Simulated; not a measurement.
# CH4ClFOSi: reading failed and doubtful runs

3 inputs were typed for CH4ClFOSi. Each is run as it stands; the log then has to tell whether the result can be used.

The runs use an electronic-structure code, Gaussian basis; the settings change from run to run.

## Step 1: The relaxed structure

An earlier PBE0-D4 in a triple-zeta def2 set relaxation fixed the geometry.

9 atoms, charge 0, spin multiplicity 1.

Atoms are counted from 1 here; the program's logs count them from 0.

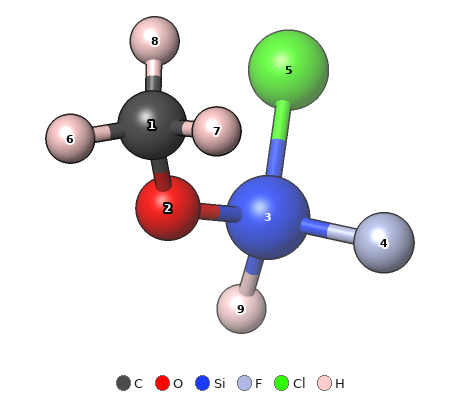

The geometry (carbon dark grey, oxygen red, silicon blue, fluorine light blue, chlorine green, hydrogen pink); atoms are numbered from 1 in the order of the file.

## Step 2: Try 1

The input, in.yaml:

```yaml
crystal:
  periodic: [false, false, false]
  atoms:
    - {symbol: C, position_ang: [-2.612164, -0.288825, 0.090285]}
    - {symbol: O, position_ang: [-0.268123, -1.185366, -0.832665]}
    - {symbol: Si, position_ang: [2.512989, -0.111411, -0.233323]}
    - {symbol: F, position_ang: [3.247676, -0.564846, 2.640305]}
    - {symbol: Cl, position_ang: [2.674321, 3.700553, -0.791231]}
    - {symbol: H, position_ang: [-4.107389, -1.291944, -0.909516]}
    - {symbol: H, position_ang: [-2.792018, -0.656713, 2.114746]}
    - {symbol: H, position_ang: [-2.816203, 1.738605, -0.251971]}
    - {symbol: H, position_ang: [4.327964, -1.427546, -1.858945]}
basis:
  gaussian: {orbitals: "6-31++G**"}
hamiltonian: {xc: {name: revPBE0}}
```

Run with:

```
> dft run in.yaml --threads 4 --pin off --events-out ev --progress --plain --max-ram 10444MiB
```

Output:

```text
Functional definition: revPBE0
  name "revPBE0"
  cite "Zhang & Yang, Phys. Rev. Lett. 80, 890 (1998) doi:10.1103/PhysRevLett.80.890"
  cite "Adamo & Barone, J. Chem. Phys. 110, 6158 (1999) doi:10.1063/1.478522"
  cite "Perdew, Burke & Ernzerhof, Phys. Rev. Lett. 77, 3865 (1996) doi:10.1103/PhysRevLett.77.3865"
  parameter a = 0.25
  parameter kappa = 1.245
  parameter beta = 0.06672455060314922
  exchange = (1 - a)*pbe_x(kappa = kappa, mu = beta*pi^2/3) + a*exact_x
  correlation = pbe_c(beta = beta)
1263 factors; their error is unknown
mean field evaluation 1: about -26194.6428 eV, gradient 9.8e1 eV
mean field evaluation 2: about -25516.2255 eV, gradient 2.9e2 eV
mean field evaluation 4: about -25994.0751 eV, gradient 1.3e2 eV
mean field evaluation 8: about -26229.9717 eV, gradient 4.4e0 eV
mean field evaluation 16: about -26230.3527 eV, gradient 2.1e-5 eV
mean field evaluation 32: about -26230.1615 eV, gradient 6.9e0 eV
mean field evaluation 64: about -26230.3272 eV, gradient 3.3e-1 eV
mean field -26230.35267688 eV, -963.9476813038 hartree, gradient 1.0e-5 eV, S^2 0.000000; 8 other end points of the search recorded, 0 dependent functions left out
reference -26230.35278560 eV, -963.9476852993 hartree; 29, 29 occupied and 98, 98 virtual orbitals, 1263 factors
Total energy: -26230.35278560 eV, -963.9476852993 hartree
```

Wall time 4.3 s (4 threads of Intel Xeon 6975P-C, shared host).

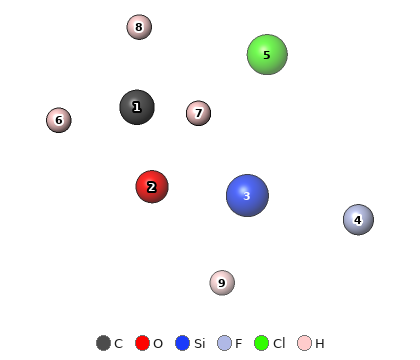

The geometry of this input.

Diagnosis: The run converged, but a converged run isn't a right one. The coordinates are in bohr but typed as ångström. The shortest distance is 2.06 Å (C1–H6), against 1.09 Å in the relaxed molecule. Its energy is no property of the relaxed molecule. Fix: take the coordinates from the file in ångström.

## Step 3: Try 2

The input, in.yaml:

```yaml
crystal:
  periodic: [false, false, false]
  atoms:
    - {symbol: C, position_ang: [-1.382297, -0.152840, 0.047777]}
    - {symbol: O, position_ang: [-0.141885, -0.627268, -0.440627]}
    - {symbol: Si, position_ang: [1.329816, -0.058956, -0.123469]}
    - {symbol: F, position_ang: [1.718596, -0.298904, 1.397189]}
    - {symbol: Cl, position_ang: [1.415189, 1.958248, -0.418701]}
    - {symbol: H, position_ang: [-2.173536, -0.683667, -0.481295]}
    - {symbol: H, position_ang: [-1.477472, -0.347517, 1.119075]}
    - {symbol: H, position_ang: [-1.490270, 0.920030, -0.133337]}
    - {symbol: H, position_ang: [2.290259, -0.755424, -0.983711]}
basis:
  gaussian: {orbitals: 6-31G}
total_charge: -2
magnetization: {spin_polarized: true, initial_magnetization: 0}
hamiltonian: {xc: {name: PBE}, dispersion: d3bjatm}
```

Same command.

Output, cut to the lines that bear on the results:

```text
Functional definition: PBE
  name "PBE"
  cite "Perdew, Burke & Ernzerhof, Phys. Rev. Lett. 77, 3865 (1996) doi:10.1103/PhysRevLett.77.3865"
  parent pbe
[...]
685 factors; integrals over basis functions are off by at most 2.0e-4 eV
[...]
mean field -26238.87731396 eV, -964.2609559381 hartree, gradient 4.8e-6 eV, S^2 0.945630; 12 other end points of the search recorded, 0 dependent functions left out
reference -26238.87735074 eV, -964.2609572899 hartree; 30, 30 occupied and 31, 31 virtual orbitals, 685 factors
Total energy: -26239.06622249 eV, -964.2678981987 hartree
```

Run time: 2.9 s. Hardware: 4 threads of Intel Xeon 6975P-C, shared host.

Diagnosis: The run converged, but a converged run isn't a right one. The charge is far from anything that the molecule holds. It asks for charge -2; the species has 0. Its energy belongs to another ion. To mend it, type the charge that the molecule really has.

## Step 4: Try 3

The input, in.yaml:

```yaml
crystal:
  periodic: [false, false, false]
  atoms:
    - {symbol: C, position_ang: [-1.543617, 0.008719, 0.018340]}
    - {symbol: O, position_ang: [-0.206293, -0.526818, -0.279014]}
    - {symbol: Xx, position_ang: [1.265225, -0.103951, 0.128359]}
    - {symbol: F, position_ang: [1.990124, -0.185987, 1.234780]}
    - {symbol: Cl, position_ang: [1.222590, 2.232433, -0.558502]}
    - {symbol: H, position_ang: [-2.131978, -0.707226, -0.436604]}
    - {symbol: H, position_ang: [-1.340852, -0.254972, 1.271192]}
    - {symbol: H, position_ang: [-1.363882, 0.888468, -0.010227]}
    - {symbol: H, position_ang: [2.415375, -0.453948, -1.066684]}
basis:
  gaussian: {orbitals: 6-31G}
magnetization: {spin_polarized: true, initial_magnetization: 0}
hamiltonian: {xc: {name: wB97M-V}}
```

Same command.

Output:

```text
Error: YAML parse error: error: line 6 column 16: `Xx` is not an element symbol (H … Og, case-exact)
 --> <input>:6:16
  |
4 |     - {symbol: C, position_ang: [-1.543617, 0.008719, 0.018340]}
5 |     - {symbol: O, position_ang: [-0.206293, -0.526818, -0.279014]}
6 |     - {symbol: Xx, position_ang: [1.265225, -0.103951, 0.128359]}
  |                ^ `Xx` is not an element symbol (H … Og, case-exact)
7 |     - {symbol: F, position_ang: [1.990124, -0.185987, 1.234780]}
8 |     - {symbol: Cl, position_ang: [1.222590, 2.232433, -0.558502]}
  |
```

Run time: 0.05 s. Hardware: 4 threads of Intel Xeon 6975P-C, shared host.

What is wrong: Refused before any calculation. An element symbol is wrong. Its coordinates are also moved off the relaxed structure (shortest distance 0.90 Å, against 1.09 Å), and have to be restored too. Fix: correct the symbol.

## Step 5: How the tries ended

```
try              level      ended                                                    cause    time
  1  revPBE0/6-31++G**  converged        the coordinates are in bohr but typed as ångström   4.3 s
  2          PBE/6-31G  converged  the charge is far from anything that the molecule holds   2.9 s
  3      wB97M-V/6-31G    refused                               an element symbol is wrong  0.05 s
```

In words: 2 converged, 1 refused. A refusal costs next to no computing time. The dangerous case is the input that converges on a wrong geometry, charge, spin, basis or grid: often only a look at the input shows it.

A small anion of this charge may not be bound in the gas phase; the finite basis can hold electrons that would leave.
